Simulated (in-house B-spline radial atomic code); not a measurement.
All numbers are computed, not measured: non-relativistic wB97X, spin-polarised, spherical fractional occupations, point nucleus, basis-set limit (an in-house B-spline radial code). The occupation of the 5d shell is varied from Tl⁵⁺ ([Xe] 4f14 5d8 (high spin)) to Tl⁴⁺ ([Xe] 4f14 5d9 (high spin)), with spherical fractional occupations. Wanted, and plotted below: the total energy less the straight line between the end points, and the eigenvalue of 5d↓ (the dashed line is minus the energy to take the whole electron out).

The curve is convex (below the straight line), with the largest deviation among the points computed, −1.73 eV, at 0.5. The end points differ by 70.0 eV, the energy to take the electron out. The eigenvalue, which is the slope of the energy (Janak's theorem), moves from −77.0 eV at 0 to −63.2 eV at 1; for a straight line it would stay constant, and a parabola would sag by an eighth of this change, scaled to a whole electron, 1.72 eV. Convexity is the mark of the delocalisation error, which puts fractional charges too low; for p, d and f shells the spherical spreading of the fraction adds to it. Exact exchange at spherical fractional occupations leaves self-interaction in partly filled shells, which adds to the curvature.

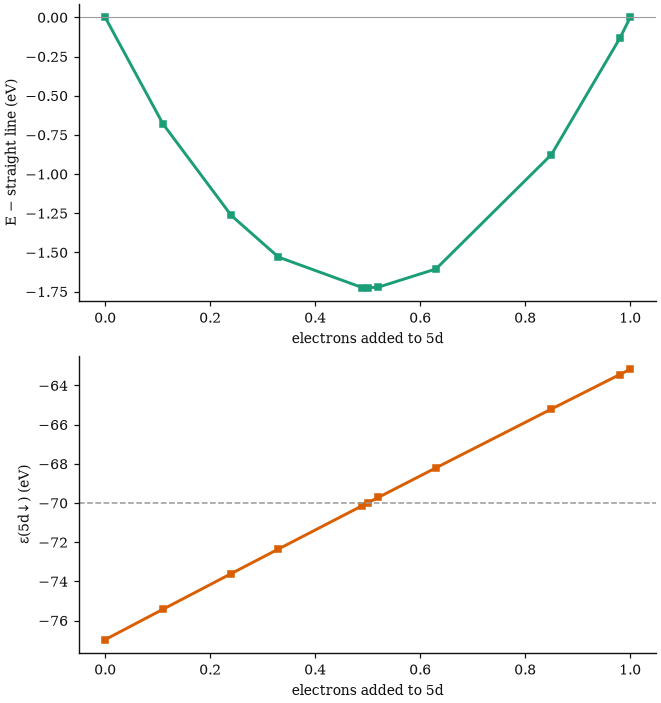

Time and hardware: 11 timed runs behind this needed 0.91 to 1.2 s of wall time each (median 1 s), on one thread (processor not recorded).
